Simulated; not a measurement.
# Where the states of CsI lie

CsI (space group Pm3̄m, No. 221), a = 4.567 Å. Calculated with the r²SCAN functional (a plane-wave cutoff of 500 eV and 6 × 6 × 6 k-points); the density of states was taken on 10 × 10 × 10 k-points. Zero is the top of the valence band. Much of the empty weight without a curve is what the projection leaves unassigned; part of that should be Cs 5d, which it lacks.

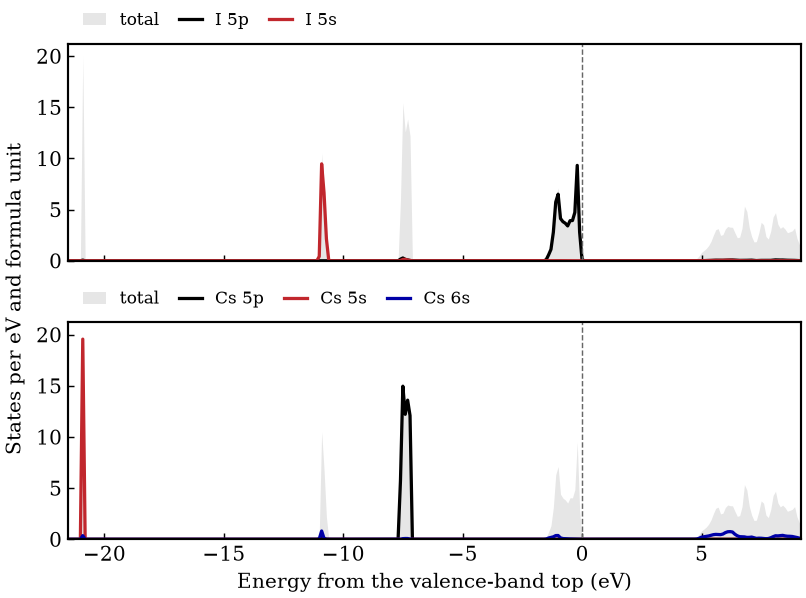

At the top of the valence band, within 1 eV of its edge, the states are almost purely I 5p (97 %). The gap is 4.6 eV wide. Four groups of filled states stand apart in the plot, at least 3.1 eV from each other: 6 electrons per formula unit between −1.5 and 0.0 eV (I 5p leads), 6 electrons per formula unit between −7.6 and −7.2 eV (Cs 5p leads), 2 electrons per formula unit between −11.0 and −10.7 eV (I 5s leads) and 2 electrons per formula unit at −20.9 eV (Cs 5s leads).

r²SCAN as a rule gives too small a gap. Spin–orbit coupling is left out; it splits the Cs 5p level in two, over 1 eV apart.

Measured cost: 5.8 s on 2 threads of Intel Xeon 6975P-C (Granite Rapids), shared host (SCF, bands and DOS, r2SCAN, CsI, 2 atoms, k-mesh 6×6×6, cutoff 500 eV, dense mesh 10×10×10).
